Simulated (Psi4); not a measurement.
**AlCl (aluminium monochloride) at 3 levels**

Wanted: a comparison of 3 runs (BLYP/aug-cc-pVTZ, SVWN5/aug-cc-pVTZ, TPSS/aug-cc-pVTZ) of AlCl (aluminium monochloride). 

The results are computed with Psi4 1.11.

**Experimental background.**

For the free AlCl molecule, ultraviolet absorption in laser-ablated gas cooled by helium puts the A¹Π(v′=0) ← X¹Σ⁺(v=0) Q branch of Al³⁵Cl, a peak of overlapping lines, at 38237.4877 ± 0.0005 cm⁻¹ [1]. Laser-induced fluorescence in a cryogenic buffer-gas beam used the same Q transitions, at a nominal wavelength of 261.5 nm [2]. A Dunham fit to the absorption data, which cover only the 0–0 and 1–1 bands, gives a minimum-to-minimum energy Tₑ of 38253.22 ± 0.02 cm⁻¹ [1]. The Q-branch peak lies about 16 cm⁻¹ below this, chiefly because the zero-point energy is smaller in the A state.

For the A state, the fit gives harmonic frequencies ωₑ of 452.54 ± 0.05 cm⁻¹ (Al³⁵Cl) and 447.19 ± 0.05 cm⁻¹ (Al³⁷Cl) [1]; anharmonicity puts the fundamentals about 11 cm⁻¹ lower. The rotational constants Bₑ are 0.24535 ± 0.00002 and 0.23958 ± 0.00002 cm⁻¹, respectively [1]. The equilibrium bond length is reported as 2.1220 Å [1], but Bₑ implies a bond about 0.002 Å longer, so the third decimal is doubtful.

For the a³Π₁ state, two experimental Tₑ values quoted from earlier work are 24593.84 and 24855.46 cm⁻¹ [1]. Their difference is close to the zero-point energy of the triplet state, so the higher value may refer to its v=0 level, counted from the ground-state minimum, rather than to its own minimum. The same two experiments give a³Π₁–a³Π₀ splittings of 65.84 and 62.36 cm⁻¹, and a³Π₂–a³Π₁ splittings of 64.16 and 64.29 cm⁻¹ [1]; the spread is thus much larger for the lower interval.

Sources

[1] "Spectroscopy on the $A^1\Pi \leftarrow X^1\Sigma^+$ Transition of Buffer-Gas Cooled AlCl" (2021, arXiv:2105.01211)
[2] "Low Duty Cycle Pulsed UV Technique for Spectroscopy of Aluminum Monochloride" (2024, arXiv:2406.03483)

This is context; the session makes no direct comparison.

### Step 1. Starting point

AlCl has 2 atoms, charge 0, and is taken as a singlet. As SMILES, `[Al][Cl]`. The Al1–Cl2 distance was set to 3.195 Å, away from the relaxed value.

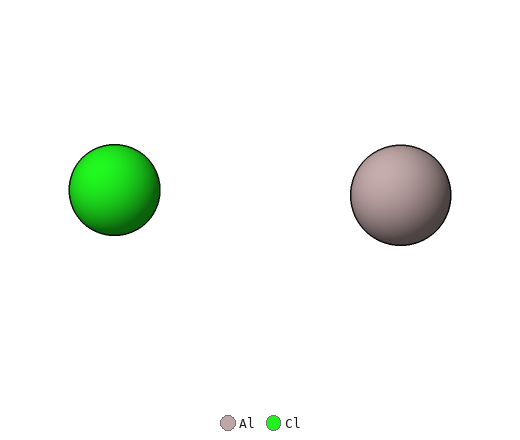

The structure, seen from a chosen angle (aluminium light grey, chlorine green).

### Step 2. Energy and gradient at BLYP/aug-cc-pVTZ (run 1)

The input, alcl.dat:

```
memory 1600 mb

molecule {
  0 1
  Al
  Cl 1 R2

  R2 = 3.1952
  symmetry c1
  no_reorient
  no_com
}

set puream true
set e_convergence 1e-09
set d_convergence 1e-08
set scf_type pk
set dft_radial_points 99
set dft_spherical_points 590

result, w = gradient('blyp/aug-cc-pVTZ', return_wfn=True)
oeprop(w, 'QUADRUPOLE', 'WIBERG_LOWDIN_INDICES', 'MAYER_INDICES')
```

Run with:

```
psi4 alcl.dat alcl.out -n 1
```

alcl.out:

```text
[...]
  Running in c1 symmetry.
[...]
  Nuclear repulsion =   36.601202916271291
[...]
  Multiplicity = 1
[...]
  Nalpha       = 15
  Nbeta        = 15
[...]
    Number of basis functions: 100
[...]
   @RKS iter   1:  -702.52017247164724   -3.51442e-01   4.77537e-03 DIIS/ADIIS
[...]
   @RKS iter  12:  -702.65685142477025   -1.55751e-11   8.75567e-09 DIIS
[...]
    Orbital Energies [Eh]
    ---------------------
    Doubly Occupied:
       1A   -100.677550     2A    -55.568743     3A     -9.090450
       4A     -6.919494     5A     -6.915857     6A     -6.915857
       7A     -4.030772     8A     -2.642356     9A     -2.642356
      10A     -2.639679    11A     -0.628874    12A     -0.333070
      13A     -0.216542    14A     -0.200241    15A     -0.200241
[...]
  @RKS Final Energy:  -702.65685142477025
   => Energetics <=
    Nuclear Repulsion Energy =             36.6012029162712906
    One-Electron Energy =               -1045.9488983771798303
    Two-Electron Energy =                 353.4416919111559992
    DFT Exchange-Correlation Energy =     -46.7508478750176835
    Empirical Dispersion Energy =           0.0000000000000000
    VV10 Nonlocal Energy =                  0.0000000000000000
    Total Energy =                       -702.6568514247702524
[...]
  -Total Gradient:
     Atom            X                  Y                   Z
    ------   -----------------  -----------------  -----------------
       1       -0.000000000000     0.000000000000    -0.034810555891
       2       -0.000000000000     0.000000000000     0.034808443780
[...]
```

Wall time 62 s (1 thread of AMD EPYC 7R43 (Zen 3), shared host); peak memory 0.89 GiB.

### Step 3. Energy and gradient at SVWN5/aug-cc-pVTZ (run 2)

The input, input.inp:

```
memory 1600 MB

molecule m {
  0 1
  Al     0.00000000     0.00000000    -2.01272273
  Cl     0.00000000     0.00000000     4.02533018
  units au
  symmetry c1
}

set basis aug-cc-pVTZ
set puream true
set e_convergence 1e-09
set d_convergence 1e-08
set scf_type pk
set dft_radial_points 99
set dft_spherical_points 590

E = gradient("scf", dft_functional={"name": "SVWN5", "x_functionals": {"LDA_X": {}}, "c_functionals": {"LDA_C_VWN": {}}})
print_variables()
```

Run with:

```
psi4 -n 1 input.inp input.out
```

input.out:

```text
[...]
  Running in c1 symmetry.
[...]
  Nuclear repulsion =   36.601202953022813
[...]
  Multiplicity = 1
[...]
  Nalpha       = 15
  Nbeta        = 15
[...]
    Number of basis functions: 100
[...]
   @RKS iter   1:  -699.97821207634888   -3.53437e-01   4.62781e-03 ADIIS/DIIS
[...]
   @RKS iter  12:  -700.10914333243227   -2.56932e-11   5.30592e-09 DIIS
[...]
  @RKS Final Energy:  -700.10914333243227
   => Energetics <=
    Nuclear Repulsion Energy =             36.6012029530228133
    One-Electron Energy =               -1045.6749966455925005
    Two-Electron Energy =                 353.1272817763302214
    DFT Exchange-Correlation Energy =     -44.1626314161928306
    Empirical Dispersion Energy =           0.0000000000000000
    VV10 Nonlocal Energy =                  0.0000000000000000
    Total Energy =                       -700.1091433324322679
[...]
 Multipole Moments:
 ------------------------------------------------------------------------------------
     Multipole            Electronic (a.u.)      Nuclear  (a.u.)        Total (a.u.)
 ------------------------------------------------------------------------------------
 L = 1.  Multiply by 2.5417464519 to convert [e a0] to [Debye]
 Dipole X            :          0.0000000            0.0000000            0.0000000
 Dipole Y            :          0.0000000            0.0000000            0.0000000
 Dipole Z            :         -3.4867335            0.3987400           -3.0879935
 Magnitude           :                                                    3.0879935
[...]
  -Total Gradient:
     Atom            X                  Y                   Z
    ------   -----------------  -----------------  -----------------
       1       -0.000000000000    -0.000000000000    -0.039220879134
       2        0.000000000000     0.000000000000     0.039218008511
[...]
```

Run time: 59 s. Hardware: 1 thread of AMD EPYC 7R43 (Zen 3), shared host; peak memory 0.67 GiB.

### Step 4. Energy and forces at TPSS/aug-cc-pVTZ (run 3)

The input, alcl.xyz:

```xyz
2
AlCl
Al     0.000000     0.000000    -1.065087
Cl     0.000000     0.000000     2.130113
```

The input, calc.py:

```python
import psi4

psi4.set_memory('1600 MB')
psi4.set_num_threads(1)
psi4.set_output_file('psi4.out', False)

with open('alcl.xyz') as f:
    atoms = ''.join(f.readlines()[2:])
m = psi4.geometry('0 1\n' + atoms + 'symmetry c1')

options = {'basis': 'aug-cc-pVTZ', 'puream': True, 'e_convergence': 1e-09, 'd_convergence': 1e-08, 'scf_type': 'pk', 'dft_radial_points': 99, 'dft_spherical_points': 590}
psi4.set_options(options)

e, wfn = psi4.gradient('TPSS', molecule=m, return_wfn=True)
psi4.oeprop(wfn, 'LOWDIN_CHARGES', 'MULLIKEN_CHARGES', 'QUADRUPOLE')
print('gradient / Eh bohr^-1')
print(e.np.round(6))
print(f'energy = {wfn.energy():.10f} Eh')
```

Run with:

```
python calc.py
```

psi4.out:

```text
[...]
  Running in c1 symmetry.
[...]
  Nuclear repulsion =   36.601202916271291
[...]
  Multiplicity = 1
[...]
  Nalpha       = 15
  Nbeta        = 15
[...]
    Number of basis functions: 100
[...]
   @RKS iter   1:  -702.55169323156065   -3.63580e-01   4.49138e-03 ADIIS/DIIS
[...]
   @RKS iter  12:  -702.67821116821904   -2.43290e-11   2.60344e-09 DIIS
[...]
  @RKS Final Energy:  -702.67821116821904
   => Energetics <=
    Nuclear Repulsion Energy =             36.6012029162712906
    One-Electron Energy =               -1045.9880422883002211
    Two-Electron Energy =                 353.4995138619221393
    DFT Exchange-Correlation Energy =     -46.7908856581122023
    Empirical Dispersion Energy =           0.0000000000000000
    VV10 Nonlocal Energy =                  0.0000000000000000
    Total Energy =                       -702.6782111682190362
[...]
  -Total Gradient:
     Atom            X                  Y                   Z
    ------   -----------------  -----------------  -----------------
       1        0.000000000000     0.000000000000    -0.038098121640
       2        0.000000000001     0.000000000000     0.038091558342
[...]
  Mulliken Charges: (a.u.)
   Center  Symbol    Alpha    Beta     Spin     Total
       1    AL     6.19235  6.19235  0.00000  0.61531
       2    CL     8.80765  8.80765  0.00000 -0.61531
   Total alpha = 15.00000, Total beta = 15.00000, Total charge =  0.00000
  Lowdin Charges: (a.u.)
   Center  Symbol    Alpha    Beta     Spin     Total
       1    AL     6.29423  6.29423  0.00000  0.41154
       2    CL     8.70577  8.70577  0.00000 -0.41154
  Total alpha = 15.00000, Total beta = 15.00000, Total charge = -0.00000
```

On the terminal:

```text
gradient / Eh bohr^-1
[[ 0.        0.       -0.038098]
 [ 0.        0.        0.038092]]
energy = -702.6782111682 Eh
```

Wall time 68 s (1 thread of AMD EPYC 7R43 (Zen 3), shared host); peak memory 0.97 GiB.

### Step 5. The series

| run | level | energy (Eh) | dipole moment (D) | HOMO energy (eV) | LUMO energy (eV) | wall time |
| --- | --- | --- | --- | --- | --- | --- |
| 1 | BLYP/aug-cc-pVTZ | -702.656851 | 7.89 | -5.45 | -3.64 | 62 s |
| 2 | SVWN5/aug-cc-pVTZ | -700.109143 | 7.85 | -5.75 | -3.87 | 59 s |
| 3 | TPSS/aug-cc-pVTZ | -702.678211 | 7.80 | -5.69 | -3.73 | 68 s |

### Step 6. What came out

| quantity | value |
| --- | --- |
| run 3: total energy | -702.67821 Eh |
| run 3: dipole moment | 7.80 D |
| run 3: HOMO energy | -5.69 eV |
| run 3: LUMO energy | -3.73 eV |
| run 3: HOMO–LUMO gap | 1.95 eV |
| run 3: largest force on an atom | 1.959 eV/Å |

The dipole moment (its size) runs from 7.80 D (TPSS/aug-cc-pVTZ) to 7.89 D (BLYP/aug-cc-pVTZ). The HOMO–LUMO gap runs from 1.81 eV (BLYP/aug-cc-pVTZ) to 1.95 eV (TPSS/aug-cc-pVTZ). Totals of different functionals can't be ranked against each other. All runs together took 3.2 min, the longest 68 s.
